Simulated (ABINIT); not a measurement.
## PbF2: phonon calculation (part 1 of 3)

- system: PbF2 (Fm-3m, 3 atoms in the cell)
- method: Kohn-Sham DFT of a periodic cell, PBE, PseudoDojo NC SR PBE v0.4.1 standard, no spin polarisation (ABINIT 10.8.3)

The structure derives from an entry of the Crystallography Open Database.

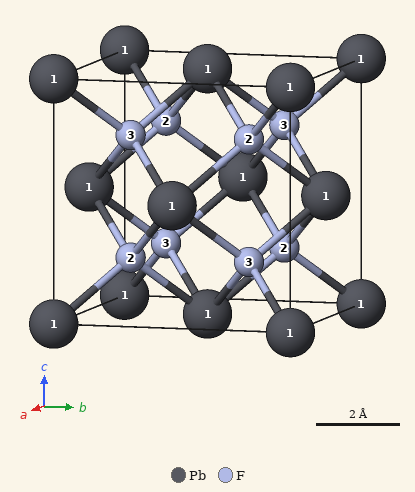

Figure 1. The structure as given in the input (ball-and-stick view of the cell 4 times as large as that of the calculation, set on its symmetry axes, seen slightly off an axis; atoms are numbered from 1 in the order of the input). An atom can appear more than once, as a periodic image. Near neighbours in the periodic cell (some may lie outside the picture): Pb has 8 F at 2.60 Å; F has 4 Pb at 2.60 Å.

**The input**
```
ndtset 3

pp_dirpath "./"
pseudos "Pb.upf, F.upf"

acell 3*1.0 Angstrom
rprim
     0.0000000000     3.0003871600     3.0003871600
     3.0003871600     0.0000000000     3.0003871600
     3.0003871600     3.0003871600     0.0000000000
ntypat 2
znucl 82 9
natom 3
typat 1 2 2
chkprim 0
chksymtnons 0
tolsym 1.0e-6
xred
            0.0            0.0            0.0
            3/4            3/4            3/4
            1/4            1/4            1/4

ecut 42.0
ecutsm 0.5

ngkpt 4 4 4
nshiftk 4
shiftk
     0.5000000000     0.5000000000     0.5000000000
     0.5000000000     0.0000000000     0.0000000000
     0.0000000000     0.5000000000     0.0000000000
     0.0000000000     0.0000000000     0.5000000000

ixc 11

nband 14
occopt 1

nstep 80
diemac 6.0

prteig 0
prtebands 0
prtwf 0
prtden 0
prtpot 0

kptopt1 1
tolvrs1 1.0e-15
prtwf1 1

iscf2 -3
rfelfd2 2
rfdir2 1 1 1
getwfk2 1
kptopt2 2
nqpt2 1
qpt2 0.0 0.0 0.0
tolwfr2 1.0e-18
prtwf2 1

rfelfd3 3
rfphon3 1
rfatpol3 1 3
rfdir3 1 1 1
getwfk3 1
getddk3 2
kptopt3 2
nqpt3 1
qpt3 0.0 0.0 0.0
tolvrs3 1.0e-8
```

**File mrgddb.in**
```
merged_DDB
PbF2
2
runo_DS1_DDB
runo_DS3_DDB
```

**File anaddb.abi**
```
ddb_filepath "merged_DDB"
output_file "anaddb.abo"
outdata_prefix "ana"
asr 1
chneut 1
dipdip 1
dieflag 1
enunit 0
nfreq 1
frmin 0.0
frmax 0.0
eivec 1
nph1l 1
qph1l 0.0 0.0 0.0 1.0
nph2l 3
qph2l
  1.0 0.0 0.0 0.0
  0.0 1.0 0.0 0.0
  0.0 0.0 1.0 0.0
```

Machine: 4 threads of Arm Neoverse V1, 24 GiB of memory available, shared host.

Command:
```bash
mpirun --bind-to none -np 4 abinit run.abi > log 2>&1
mrgddb < mrgddb.in > mrgddb.log 2>&1
anaddb anaddb.abi > anaddb.log 2>&1
```

**What the program printed**
```
.Version 10.8.3 of ABINIT
 DATASET    1 : space group Fm -3 m (#225); Bravais cF (face-center cubic)
================================================================================
 Values of the parameters that define the memory need for DATASET  1.
     intxc =       0    ionmov =       0      iscf =       7    lmnmax =       6
     lnmax =       6     mgfft =      48  mpssoang =       3    mqgrid =    3001
     natom =       3  nloc_mem =       1    nspden =       1   nspinor =       1
    nsppol =       1      nsym =      48    n1xccc =    2501    ntypat =       2
    occopt =       1   xclevel =       2
       mpw =        4762          nfft =      110592          nkpt =          10
================================================================================
================================================================================

 DATASET    2 : space group Fm -3 m (#225); Bravais cF (face-center cubic)
================================================================================
 Values of the parameters that define the memory need for DATASET  2 (RF).
     intxc =       0      iscf =      -3    lmnmax =       6     lnmax =       6
     mgfft =      48  mpssoang =       3    mqgrid =    3001     natom =       3
  nloc_mem =       1    nspden =       1   nspinor =       1    nsppol =       1
      nsym =      48    n1xccc =    2501    ntypat =       2    occopt =       1
   xclevel =       2
      nfft =      110592          nkpt =         128
================================================================================
================================================================================

 DATASET    3 : space group Fm -3 m (#225); Bravais cF (face-center cubic)
================================================================================
 Values of the parameters that define the memory need for DATASET  3 (RF).
     intxc =       0      iscf =       7    lmnmax =       6     lnmax =       6
     mgfft =      48  mpssoang =       3    mqgrid =    3001     natom =       3
  nloc_mem =       1    nspden =       1   nspinor =       1    nsppol =       1
      nsym =      48    n1xccc =    2501    ntypat =       2    occopt =       1
   xclevel =       2
      nfft =      110592          nkpt =         128
================================================================================
================================================================================

--------------------------------------------------------------------------------
------------- Echo of variables that govern the present computation ------------
--------------------------------------------------------------------------------
 -outvars: echo values of preprocessed input variables --------
            acell      1.8897261259E+00  1.8897261259E+00  1.8897261259E+00 Bohr
              amu      2.07200000E+02  1.89984032E+01
          chkprim           0
      chksymtnons           0
           diemac      6.00000000E+00
             ecut      4.20000000E+01 Hartree
           ecutsm      5.00000000E-01 Hartree
           getddk1          0
           getddk2          0
           getddk3          2
           getwfk1          0
           getwfk2          1
           getwfk3          1
             iscf1          7
             iscf2         -3
             iscf3          7
              ixc          11
           jdtset        1    2    3
                       outvar_i_n : Printing only first  50 k-points.
           kptopt1          1
           kptopt2          2
           kptopt3          2
         kptrlatt        4   -4    4     -4    4    4     -4   -4    4
          kptrlen      4.53592800E+01
            natom           3
            nband1         14
            nband2         14
            nband3         14
           ndtset           3
            ngfft          48      48      48
             nkpt1         10
             nkpt2        128
             nkpt3        128
             nqpt1          0
             nqpt2          1
             nqpt3          1
            nstep          80
             nsym          48
           ntypat           2
        optdriver1          0
        optdriver2          1
        optdriver3          1
           prtden           0
        prtebands           0
           prteig           0
            prtwf1          1
            prtwf2          1
            prtwf3          0
           rfelfd1          0
           rfelfd2          2
           rfelfd3          3
           rfphon1          0
           rfphon2          0
           rfphon3          1
            rprim      0.0000000000E+00  3.0003871600E+00  3.0003871600E+00
                       3.0003871600E+00  0.0000000000E+00  3.0003871600E+00
                       3.0003871600E+00  3.0003871600E+00  0.0000000000E+00
           shiftk      5.00000000E-01  5.00000000E-01  5.00000000E-01
          spgroup         225
           tolsym      1.00000000E-06
           tolvrs1     1.00000000E-15
           tolvrs2     0.00000000E+00
           tolvrs3     1.00000000E-08
           tolwfr1     0.00000000E+00
           tolwfr2     1.00000000E-18
           tolwfr3     0.00000000E+00
            typat      1  2  2
                       outvars : Printing only first  50 k-points.
           xangst      0.0000000000E+00  0.0000000000E+00  0.0000000000E+00
                       4.5005807400E+00  4.5005807400E+00  4.5005807400E+00
                       1.5001935800E+00  1.5001935800E+00  1.5001935800E+00
            xcart      0.0000000000E+00  0.0000000000E+00  0.0000000000E+00
                       8.5048650061E+00  8.5048650061E+00  8.5048650061E+00
                       2.8349550020E+00  2.8349550020E+00  2.8349550020E+00
             xred      0.0000000000E+00  0.0000000000E+00  0.0000000000E+00
                       7.5000000000E-01  7.5000000000E-01  7.5000000000E-01
                       2.5000000000E-01  2.5000000000E-01  2.5000000000E-01
            znucl       82.00000    9.00000

================================================================================

 chkinp: Checking input parameters for consistency, jdtset=   1.

 chkinp: Checking input parameters for consistency, jdtset=   2.

 chkinp: Checking input parameters for consistency, jdtset=   3.

================================================================================
== DATASET  1 ==================================================================

--- !DatasetInfo
iteration_state: {dtset: 1, }
dimensions: {natom: 3, nkpt: 10, mband: 14, nsppol: 1, nspinor: 1, nspden: 1, mpw: 4762, }
cutoff_energies: {ecut:  42.0, pawecutdg:  -1.0, }
electrons: {nelect:   2.80000000E+01, charge:   0.00000000E+00, occopt:   1.00000000E+00, tsmear:   1.00000000E-02, }
meta: {optdriver: 0, ionmov: 0, optcell: 0, iscf: 7, paral_kgb: 0, }
...

 Exchange-correlation functional for the present dataset will be:
  GGA: Perdew-Burke-Ernzerhof functional - ixc=11
  J.P.Perdew, K.Burke, M.Ernzerhof, PRL 77, 3865 (1996)

 Real(R)+Recip(G) space primitive vectors, cartesian coordinates (Bohr,Bohr^-1):
 R(1)=  0.0000000  5.6699100  5.6699100  G(1)= -0.0881848  0.0881848  0.0881848
 R(2)=  5.6699100  0.0000000  5.6699100  G(2)=  0.0881848 -0.0881848  0.0881848
 R(3)=  5.6699100  5.6699100  0.0000000  G(3)=  0.0881848  0.0881848 -0.0881848
 Unit cell volume ucvol=  3.6455117E+02 bohr^3
 Angles (23,13,12)=  6.00000000E+01  6.00000000E+01  6.00000000E+01 degrees

 getcut: wavevector=  0.0000  0.0000  0.0000  ngfft=  48  48  48
         ecut(hartree)=     42.000   => boxcut(ratio)=   2.05192

--- Pseudopotential description ------------------------------------------------
- pspini: atom type   1  psp file is ./Pb.upf
  82.00000  14.00000  171031                  znucl, zion, pspdat
12 -101130 2 -1 1678                          pspcod,pspxc,lmax,lloc,mmax
     nproj     2     2     2

- pspini: atom type   2  psp file is ./F.upf
   9.00000   7.00000  171031                  znucl, zion, pspdat
12 -101130 2 -1 832                           pspcod,pspxc,lmax,lloc,mmax
     nproj     2     2     1

   1.51954629E+03                                ecore*ucvol(ha*bohr**3)
--------------------------------------------------------------------------------

================================================================================

--- !BeginCycle
iteration_state: {dtset: 1, }
solver: {iscf: 7, nstep: 80, nline: 4, wfoptalg: 0, }
tolerances: {tolvrs: 1.00E-15, }
...

     iter   Etot(hartree)      deltaE(h)  residm     vres2
 ETOT  1  -118.59459457213    -1.186E+02 3.023E-01 4.869E+01
 ETOT  2  -119.49612912641    -9.015E-01 4.752E-02 1.606E+03
 ETOT  3  -119.63575412132    -1.396E-01 8.721E-04 8.632E+02
 ETOT  4  -119.63433325046     1.421E-03 3.826E-06 8.719E+02
 ETOT  5  -119.63382089827     5.124E-04 4.766E-07 8.811E+02
 ETOT  6  -119.77245843253    -1.386E-01 2.984E-03 6.159E+01
 ETOT  7  -119.78330006189    -1.084E-02 1.517E-04 1.777E+01
 ETOT  8  -119.78331373744    -1.368E-05 9.495E-06 6.851E+00
 ETOT  9  -119.78402077053    -7.070E-04 1.711E-06 1.807E-01
 ETOT 10  -119.78403219185    -1.142E-05 3.050E-07 7.691E-02
 ETOT 11  -119.78403861068    -6.419E-06 3.236E-07 1.625E-03
 ETOT 12  -119.78403859402     1.667E-08 1.760E-09 8.798E-04
 ETOT 13  -119.78403876130    -1.673E-07 2.119E-09 1.349E-05
 ETOT 14  -119.78403876336    -2.052E-09 7.805E-11 3.070E-07
 ETOT 15  -119.78403876336    -4.192E-12 6.688E-13 1.432E-08
 ETOT 16  -119.78403876337    -8.242E-12 6.181E-14 3.193E-10
 ETOT 17  -119.78403876337    -7.105E-14 2.568E-15 7.440E-11
 ETOT 18  -119.78403876336     4.277E-12 1.897E-16 2.836E-12
 ETOT 19  -119.78403876337    -1.535E-12 1.372E-17 1.755E-14
 ETOT 20  -119.78403876337    -2.998E-12 4.390E-19 7.742E-15
 ETOT 21  -119.78403876337     2.984E-12 5.504E-20 1.409E-16

 At SCF step   21       vres2   =  1.41E-16 < tolvrs=  1.00E-15 =>converged.

 Cartesian components of stress tensor (hartree/bohr^3)
  sigma(1 1)= -1.44669487E-07  sigma(3 2)=  0.00000000E+00
  sigma(2 2)= -1.44669487E-07  sigma(3 1)=  0.00000000E+00
  sigma(3 3)= -1.44669487E-07  sigma(2 1)=  0.00000000E+00

--- !ResultsGS
iteration_state: {dtset: 1, }
comment   : Summary of ground state results
lattice_vectors:
- [  0.0000000,   5.6699100,   5.6699100, ]
- [  5.6699100,   0.0000000,   5.6699100, ]
- [  5.6699100,   5.6699100,   0.0000000, ]
lattice_lengths: [   8.01846,    8.01846,    8.01846, ]
lattice_angles: [ 60.000,  60.000,  60.000, ] # degrees, (23, 13, 12)
lattice_volume:   3.6455117E+02
convergence: {deltae:  2.984E-12, res2:  1.409E-16, residm:  5.504E-20, diffor: null, }
etotal    :  -1.19784039E+02
entropy   :   0.00000000E+00
fermie    :   2.31782204E-02
cartesian_stress_tensor: # hartree/bohr^3
- [ -1.44669487E-07,   0.00000000E+00,   0.00000000E+00, ]
- [  0.00000000E+00,  -1.44669487E-07,   0.00000000E+00, ]
- [  0.00000000E+00,   0.00000000E+00,  -1.44669487E-07, ]
pressure_GPa:   4.2563E-03
xred      :
- [  0.0000E+00,   0.0000E+00,   0.0000E+00, Pb]
- [  7.5000E-01,   7.5000E-01,   7.5000E-01,  F]
- [  2.5000E-01,   2.5000E-01,   2.5000E-01,  F]
cartesian_forces: # hartree/bohr
- [  3.16600583E-29,   3.16600583E-29,  -3.16600583E-29, ]
- [  3.16600583E-29,  -6.33201167E-29,   6.33201167E-29, ]
- [ -6.33201167E-29,   3.16600583E-29,  -3.16600583E-29, ]
force_length_stats: {min:   5.48368296E-29, max:   9.49801750E-29, mean:   7.57893309E-29, }
...

 Integrated electronic density in atomic spheres:
 ------------------------------------------------
 Atom  Sphere_radius  Integrated_density
    1        2.00000         10.04468459
    2        2.00000          6.98972818
    3        2.00000          6.98972818
================================================================================

 ----iterations are completed or convergence reached----

 Mean square residual over all n,k,spin=   52.352E-22; max=  55.038E-21
 reduced coordinates (array xred) for    3 atoms
       0.000000000000      0.000000000000      0.000000000000
       0.750000000000      0.750000000000      0.750000000000
       0.250000000000      0.250000000000      0.250000000000
 rms dE/dt=  3.5902E-28; max dE/dt=  5.3853E-28; dE/dt below (all hartree)
    1       0.000000000000      0.000000000000      0.000000000000
    2       0.000000000000     -0.000000000000      0.000000000000
    3       0.000000000000      0.000000000000      0.000000000000
```

Cost: the PBE phonon run behind this took 7.8 min of wall time on 4 MPI ranks of Arm Neoverse V1. The machine was shared, so the time is rough.
